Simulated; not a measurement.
**Cr (Chromium): does it carry moments?**

Several magnetic starts are tried on Cr (Chromium).

Method: PBE with U = 3.15 eV on Cr d; plane waves, collinear spin, no spin–orbit coupling.

### Step 1. The structure

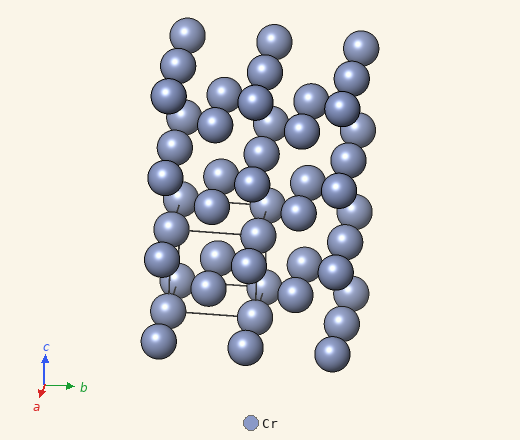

The starting structure, seen slightly off an axis (chromium light blue). 2×2×3 cells are drawn. This picture shows the conventional cell, with its axes. Some periodic images of atoms are drawn too.

### Step 2. Probe run

One run in the crystal's own cell, under PBE with U = 3.15 eV on Cr d, shows which elements keep a moment. Transition or f elements with 0.3 μB or more enter the spin model; moments induced on other atoms do not.

The input, input.yaml:

```yaml
crystal:
  lattice:
    - [-1.44195, 1.44195, 1.44195]
    - [1.44195, -1.44195, 1.44195]
    - [1.44195, 1.44195, -1.44195]
  atoms:
    - { symbol: Cr, position: [0.0, 0.0, 0.0], spin: 2.5 }
magnetization:
  spin_polarized: true
kpoints:
  mp_grid: { grid: [19, 19, 19] }
hamiltonian:
  xc: pbe
  hubbard: { sites: [{ species: Cr, l: d, u_eff: 3.15 }] }
scf:
  occupations: { method: fermi_dirac, width: 0.1 }
output:
  eigenvalues: true
```

Run with:

```bash
dft run input.yaml --threads 2 --pin off --max-ram 5120MiB --backend cpu --events-out ev --progress --plain --runs-dir out
```

Numbers of over 12 decimals in the logs are rounded to 6 here.

Log:

```text
Cr: projections on atomic orbitals take those of the free atom [Ne] 3s2 3p6 3d5 4s1, of charge +0.00 (hamiltonian.pseudopotentials.projection_atoms); the dataset's partial waves leave at most 7.0e-7 of an orbital's norm unspanned inside its sphere
Engine: dft, aarch64-unknown-linux-gnu
Pseudopotentials: kind: paw
Pseudopotential: Cr, paw, valence charge 14, recommended cutoff 420 eV (normal), Cr.paw
Functional definition: PBE
  parameter kappa = 0.804
  parameter beta = 0.066725
  exchange = pbe_x(kappa = kappa, mu = beta*pi^2/3)
  correlation = pbe_c(beta = beta)
Crystal: 1 atoms, lattice volume = 11.993 Å³
Basis set: ecut = 420 eV, 225 PW (Γ)
Bands: 13, of which v1, the nominal top of the filled ones, is band 7 counted from 1 (6 counted from 0)
Symmetry: 48 space group operations
Space group: Im-3m (ITA 229), of the structure as read, at distance tolerance 2.3e-5 Å
Magnetic group: BNS 229.140 (UNI 1642), of the structure as read, at distance tolerance 2.3e-5 Å
k-points: 220 of 6859
Non-local potential: Cr, projectors of the file, l = 0: 3, l = 1: 2, l = 2: 3, l = 3: 1
PAW form: soft (Blöchl's): semilocal exchange-correlation on the pseudo side does not see the compensation charge
PAW one-centre angular grid: Cr, 590 points (default); XC on 64 Gauss nodes
Initial density: superposition of atomic densities (chi_scale 0.1, normalization cell)
Starting moments: Σ|m| = 2.5 μB on 1 of 1 site
Initial wavefunctions: pseudopotential atomic-orbital guess
Functional: x = pbe(κ = 0.804, μ = 0.219515), c = pbe(β = 0.066725)
SCF iter   1: F=—  HF=-3374.344680 eV  |F-HF|=—  |Δ(HF+E_count)|=         —  Δρ=2.04e-1 (↑2.04e-1 ↓5.35e-2)  dr2=4.59e0  dr2_m=1.20e0  M=1.607 μB ∫|m|=1.607 μB  β_m=0.30  ethr=3.10e-3  ⟨swp⟩=4.0  Hψ=27156  notcnv=0
preconditioner: auto → none  [metal: Δε(μ)=0.008 eV  Ē_g=11.925 eV  σ=0.100 eV  W_gap=0.02  n_scr=0 (ndim 8)  ℏωp=26.3 eV  f_vac=0.000  D(μ)=1.75/eV (n_scr^D=18)]
SCF iter   2: F=—  HF=-3373.384506 eV  |F-HF|=—  |Δ(HF+E_count)|=   9.60e-1  Δρ=3.59e-2 (↑2.80e-2 ↓3.59e-2)  dr2=6.09e-2  dr2_m=8.40e-2  M=2.119 μB ∫|m|=2.119 μB  β_m=0.30  ethr=3.10e-3  ⟨swp⟩=2.0  Hψ=14588  notcnv=0  defer=271
SCF iter   3: F=—  HF=-3373.404620 eV  |F-HF|=—  |Δ(HF+E_count)|=   2.01e-2  Δρ=2.78e-2 (↑2.45e-2 ↓2.78e-2)  dr2=2.78e-2  dr2_m=6.23e-2  M=2.069 μB ∫|m|=2.069 μB  β_m=0.30  ethr=4.35e-4  ⟨swp⟩=2.0  Hψ=8508  notcnv=0  defer=271
SCF iter   4: F=—  HF=-3373.417765 eV  |F-HF|=—  |Δ(HF+E_count)|=   1.31e-2  Δρ=2.04e-2 (↑1.84e-2 ↓2.04e-2)  dr2=8.40e-4  dr2_m=4.11e-2  M=2.038 μB ∫|m|=2.038 μB  β_m=0.30  ethr=1.99e-4  ⟨swp⟩=2.4  Hψ=9678  notcnv=0  defer=271
[...]
SCF 1 converged in 29 iterations: F = -3373.954416 eV  dr2 = 1.23e-11
[...]
Symmetry: 8 space group operations
k-points: 910 of 6859
[...]
Starting moments: Σ|m| = 2.5 μB on 1 of 1 site; this step starts from the density that it was given
[...]
an SCF along what the orbitals of the run's state read of its open shells (or to have them read: on a GPU, or by another smearing), with 40 of the crystal's symmetry operations given up (910 k-points in place of 220), reached no lower state that the run goes on to. This is no proof of a minimum
[...]
an SCF towards Hund's moment on open shells that bore less, with the run's symmetry operations kept, reached no lower state that the run goes on to. This is no proof of a minimum
[...]
an SCF towards Hund's moment on open shells that bore less, with the run's symmetry operations kept, reached no lower state that the run goes on to. This is no proof of a minimum
WARN: the starting moments were not kept: the SCF closed with an absolute magnetisation of 1.1e-6 μB, where they sum to 2.5 μB in size (1 site). That is at most 0.1 of that sum. Measured as dr2_m measures the in/out step, that magnetisation stands 1.5e-12 eV from none, at or under the dr2_threshold of 1.0e-7 eV: it is no larger than a step whose dr2_m would equal this threshold. The system may hold no moment; this SC [...]
SCF converged after 29 iterations
Magnetization: 0.0000 μB (7.0000 up, 7.0000 down)
Absolute magnetization: 0.0000 μB (∫|ρ↑−ρ↓|, with the PAW one-centre terms)
Spin contamination: 0.0000 ħ² per cell (⟨S²⟩ above its minimum at these occupations)
Per-site moments (μB) at R_I (Å): [(1.035360947577236e-6, 1.030231)]
Free energy (F): -3373.954416 eV
Harris-Foulkes:  -3373.954416 eV  (|F-HF|=1.82e-11)
Internal energy: -3373.933545 eV  (E = F + TS)
E sigma→0 (E₀):  -3373.943980 eV
Entropy (-TS):   -0.020871 eV (-20.871 meV/atom)
Fermi energy:    18.457234 eV
--- Per-component energies (eV) ---
  E_band       = -155.808713
  E_kinetic    = 342.472348
  E_local      = -1207.683226  (includes V_loc(G=0)·N_el)
  E_nonlocal   = 78.244272
  E_hartree    = 524.541914
  E_xc         = -139.929260
  E_vxc        = -178.511516  (∫ρ·V_xc dr)
  E_hubbard    = 3.675894  (on-site DFT+U / exact-exchange correction)
  E_vhub       = -0.811676  (the Hubbard potential's part of the band-sum identity)
  E_paw        = -1194.486851  (= ΣΔE_a)
  E_vpaw       = -238.603055  (= ΣTr[D̂ρ^β])
  E_aug_tail   = 0.000394  (compensation charges beyond the density's cutoff)
  E_ewald      = -1780.769030
  E_smearing   = -0.020871  (= −TS)
  E_closure    = -0.000000  (closes the sum)
  Σ components = -3373.954416   (vs F -3373.954416, Δ=0.00e0)
--- Band table (eV; the first three rows and the last of 440) ---
  k-point 0 ↑: bands = [... 3 lower, -24.0629, 10.8486, 17.3962, 17.3962, 17.3962, 20.1952, 20.1952, 40.5899, ... 2 higher]
  k-point 1 ↑: bands = [... 3 lower, -24.0630, 10.9665, 17.3511, 17.3898, 17.4754, 20.1437, 20.1985, 40.2576, ... 2 higher]
  k-point 2 ↑: bands = [... 3 lower, -24.0634, 11.3113, 17.2225, 17.3653, 17.7083, 20.0129, 20.2093, 39.3444, ... 2 higher]
  k-point 219 ↓: bands = [... 3 lower, -24.6257, 14.9972, 14.9990, 20.5299, 20.5299, 20.5833, 28.5424, 28.9875, ... 2 higher]
Occupation matrices written to <dir>
```

Wall time 49 s (2 threads of Arm Neoverse V1, shared host); peak memory 1.2 GiB.

No atom keeps a moment above 0.05 μB.

The run ends non-magnetic; no element reaches 0.3 μB.

### Step 3. Parallel start

The parallel start is run again with a narrower occupation width, which is kinder to small moments.

Changes to input.yaml since step 2:

```diff
@@ -15,3 +15,3 @@
 scf:
-  occupations: { method: fermi_dirac, width: 0.1 }
+  occupations: { method: fermi_dirac, width: 0.08 }
 output:
```

Log:

```text
[...]
Crystal: 1 atoms, lattice volume = 11.993 Å³
Basis set: ecut = 420 eV, 225 PW (Γ)
Bands: 13, of which v1, the nominal top of the filled ones, is band 7 counted from 1 (6 counted from 0)
[... 1 set-up line left out ...]
[...]
k-points: 220 of 6859
[...]
Starting moments: Σ|m| = 2.5 μB on 1 of 1 site
[...]
SCF iter   1: F=—  HF=-3374.334253 eV  |F-HF|=—  |Δ(HF+E_count)|=         —  Δρ=2.05e-1 (↑2.05e-1 ↓5.39e-2)  dr2=4.62e0  dr2_m=1.22e0  M=1.596 μB ∫|m|=1.596 μB  β_m=0.30  ethr=3.10e-3  ⟨swp⟩=4.0  Hψ=26970  notcnv=0
[...]
SCF iter  29: F=-3373.950717 eV  HF=-3373.950717 eV  |F-HF|=4.91e-11  |Δ(HF+E_count)|=   3.68e-9  Δρ=4.93e-7 (↑2.30e-7 ↓4.93e-7)  dr2=9.32e-12  dr2_m=1.05e-11  M=-0.000 μB ∫|m|=0.000 μB  ethr=6.69e-12  ⟨swp⟩=1.0  Hψ=15430  notcnv=0
SCF 1 converged in 29 iterations: F = -3373.950717 eV  dr2 = 9.32e-12
[...]
[... 1 set-up line left out ...]
k-points: 910 of 6859
[...]
the search or the solves at the SCF's close seem to have found levels that the self-consistency loop had missed (the run counts 1). By its estimate they hold under 1e-12 electrons; where the run keeps them, the occupations were computed again with them
[...]
SCF converged after 29 iterations
Magnetization: -0.0000 μB (7.0000 up, 7.0000 down)
Absolute magnetization: 0.0000 μB (∫|ρ↑−ρ↓|, with the PAW one-centre terms)
[...]
Per-site moments (μB) at R_I (Å): [(-2.4833432964209825e-6, 1.030231)]
Free energy (F): -3373.950717 eV
[...]
Internal energy: -3373.937760 eV  (E = F + TS)
E sigma→0 (E₀):  -3373.944239 eV
Entropy (-TS):   -0.012957 eV (-12.957 meV/atom)
Fermi energy:    18.457144 eV
[...]
--- Band table (eV; the first three rows and the last of 440) ---
  k-point 0 ↑: bands = [... 3 lower, -24.0647, 10.8486, 17.3943, 17.3943, 17.3943, 20.1951, 20.1951, 40.5900, ... 2 higher]
  k-point 1 ↑: bands = [... 3 lower, -24.0649, 10.9665, 17.3492, 17.3879, 17.4735, 20.1435, 20.1983, 40.2576, ... 2 higher]
  k-point 2 ↑: bands = [... 3 lower, -24.0652, 11.3112, 17.2207, 17.3634, 17.7064, 20.0127, 20.2091, 39.3443, ... 2 higher]
  k-point 219 ↓: bands = [... 3 lower, -24.6275, 14.9977, 14.9996, 20.5277, 20.5277, 20.5811, 28.5422, 28.9873, ... 2 higher]
Occupation matrices written to <dir>
```

Run time: 52 s. Hardware: 2 threads; peak memory 1.2 GiB.

No atom keeps a moment above 0.05 μB.

The run ends non-magnetic.

### Step 4. Compensated q=(1/2,1/2,1/2) +− start

Some crystals lose a parallel moment but keep an opposed one, so this pattern is tried.

input.yaml, the sections that differ from step 3:

```yaml
crystal:
  lattice:
    - [-2.8839, 2.8839, 2.8839]
    - [0.0, 0.0, 2.8839]
    - [0.0, 2.8839, 0.0]
  atoms:
    - { symbol: Cr, position: [0.0, 0.0, 0.0], spin: 2.5 }
    - { symbol: Cr, position: [0.5, 0.0, 0.0], spin: -2.5 }
output:
  eigenvalues: true
  write_density: true
  write_potential: true
  elf: true
  volumetric_format: npy
# magnetization, kpoints, hamiltonian, scf: as in step 3
```

Log:

```text
[...]
Crystal: 2 atoms, lattice volume = 23.985 Å³
Basis set: ecut = 420 eV, 461 PW (Γ)
Bands: 21, of which v1, the nominal top of the filled ones, is band 14 counted from 1 (13 counted from 0)
[... 1 set-up line left out ...]
[...]
k-points: 220 of 6859
[...]
Starting moments: Σ|m| = 5 μB on 2 of 2 sites
[...]
k-point 1 ↑: bands = [... 10 lower, 14.4067, 16.9569, 16.9588, 17.0091, 21.7170, 21.7650, 23.3356, 23.3489, ... 3 higher]
  k-point 2 ↑: bands = [... 10 lower, 14.5847, 16.8499, 16.8632, 17.0431, 21.6032, 21.7708, 22.8896, 22.9128, ... 3 higher]
  k-point 219 ↓: bands = [... 10 lower, 15.7098, 16.4065, 16.4065, 17.3851, 20.2016, 20.2782, 21.5237, 21.5237, ... 3 higher]
Occupation matrices written to <dir>
[key lines of the parts left out:]
SCF converged after 14 iterations
Magnetization: 0.0000 μB (14.0000 up, 14.0000 down)
Free energy (F): -6750.294960 eV
Fermi energy:    19.310818 eV
```

Wall time 9 s (2 threads); peak memory 0.49 GiB; 16 s of CPU time.

Spin moment in the sphere by atom:

```
atom  spin moment in the sphere (μB)
 Cr1                            3.13
 Cr2                           -3.13
```

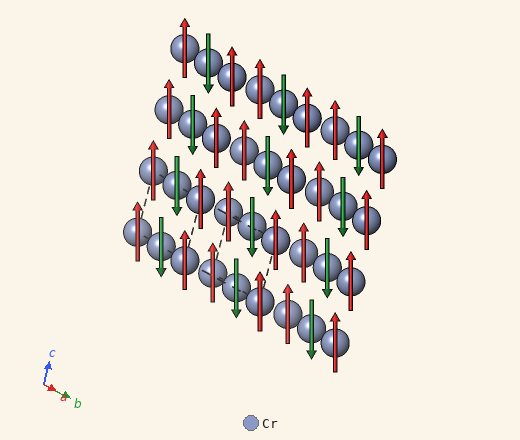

Spin moment in the sphere as arrows, the longest 3.13 μB. Up and down stand for the sign. Arrows give size and sign along the axis of quantisation, drawn up and down the page. The two directions have two colours. 1×2×3 cells are drawn. Some periodic images of atoms are drawn too.

The run ends antiferromagnetic.

### Step 5. Compensated q=(0,0,1/2) +− start

Some crystals lose a parallel moment but keep an opposed one, so this pattern is tried.

This run holds the same structure in another cell (a 4.995 → 2.498 Å, b 2.884 → 2.498 Å, c 2.884 → 4.995 Å, α 90.0 → 109.5°, β 54.7 → 109.5°, γ 54.7 → 109.5°).

input.yaml, the sections that differ from step 4:

```yaml
crystal:
  lattice:
    - [-1.44195, 1.44195, 1.44195]
    - [1.44195, -1.44195, 1.44195]
    - [2.8839, 2.8839, -2.8839]
  atoms:
    - { symbol: Cr, position: [0.0, 0.0, 0.0], spin: 2.5 }
    - { symbol: Cr, position: [0.0, 0.0, 0.5], spin: -2.5 }
kpoints:
  mp_grid: { grid: [20, 20, 10] }
output:
  eigenvalues: true
# magnetization, hamiltonian, scf: as in step 4
```

Log:

```text
[...]
Crystal: 2 atoms, lattice volume = 23.985 Å³
Basis set: ecut = 420 eV, 459 PW (Γ)
Bands: 21, of which v1, the nominal top of the filled ones, is band 14 counted from 1 (13 counted from 0)
[... 1 set-up line left out ...]
[...]
k-points: 616 of 4000
[...]
Starting moments: Σ|m| = 5 μB on 2 of 2 sites
[...]
k-point 1 ↑: bands = [... 10 lower, 15.2643, 17.3228, 17.5223, 18.2732, 19.2598, 20.7860, 21.2180, 23.5658, ... 3 higher]
  k-point 2 ↑: bands = [... 10 lower, 15.2812, 17.4133, 17.5455, 18.2621, 18.3730, 20.8923, 21.1725, 23.5275, ... 3 higher]
  k-point 615 ↓: bands = [... 10 lower, 16.4767, 17.5919, 18.1136, 18.3339, 19.7346, 21.8088, 22.6539, 25.7016, ... 3 higher]
Occupation matrices written to <dir>
[key lines of the parts left out:]
SCF converged after 15 iterations
Magnetization: 0.0000 μB (14.0000 up, 14.0000 down)
Free energy (F): -6749.150828 eV
Fermi energy:    19.439074 eV
```

Elapsed: 21 s, on 2 threads; peak memory 0.78 GiB.

Spin moment in the sphere by atom:

```csv
atom,spin moment in the sphere (μB)
Cr1,3.35
Cr2,-3.35
```

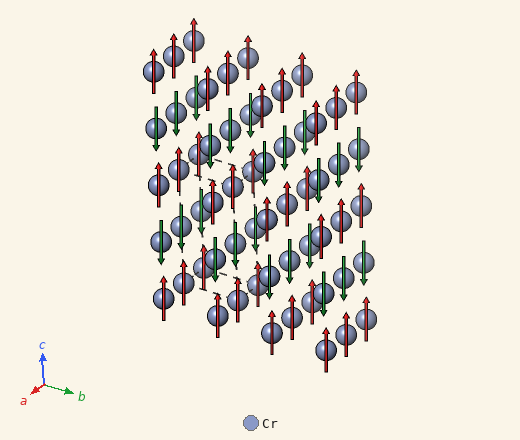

Spin moment in the sphere as arrows, the longest 3.35 μB. Up and down stand for the sign. Arrows give size and sign along the axis of quantisation, drawn up and down the page. The two directions have two colours. 2×3×2 cells are drawn. Some periodic images of atoms are drawn too.

The run ends antiferromagnetic.

### Step 6. Results

| Property | Result |
| --- | --- |
| start “parallel +” | non-magnetic, largest moment 0 μB, 1201.3 meV an atom |
| start “compensated q=(1/2,1/2,1/2) +−” | antiferromagnetic, largest moment 3.13 μB, 0.0 meV an atom |
| start “compensated q=(0,0,1/2) +−” | antiferromagnetic, largest moment 3.35 μB, 577.0 meV an atom |

Cr (Chromium) kept no moment of 0.3 μB in the first parallel run. Of the further starts the lowest ends antiferromagnetic, with moments up to 3.13 μB. Energies are taken at zero occupation width, and those of different cells carry their own mesh errors.

[Logs and program files are shortened in this print: banners, set-up blocks, solver, clock and traceback lines can be left out without a mark of their own.]

[Logs are printed without paths, hosts, clocks, repeated set-up lines and the standing remarks that a program may print on its own settings, such as how far it seeks lower states.]

[Hosts, paths, dates, database ids (printed as entryN), source tags and the programs' standing remarks are cut or masked in the printed files.]

[Where a cell is said to come from a database of computed structures, the database is the Materials Project.]
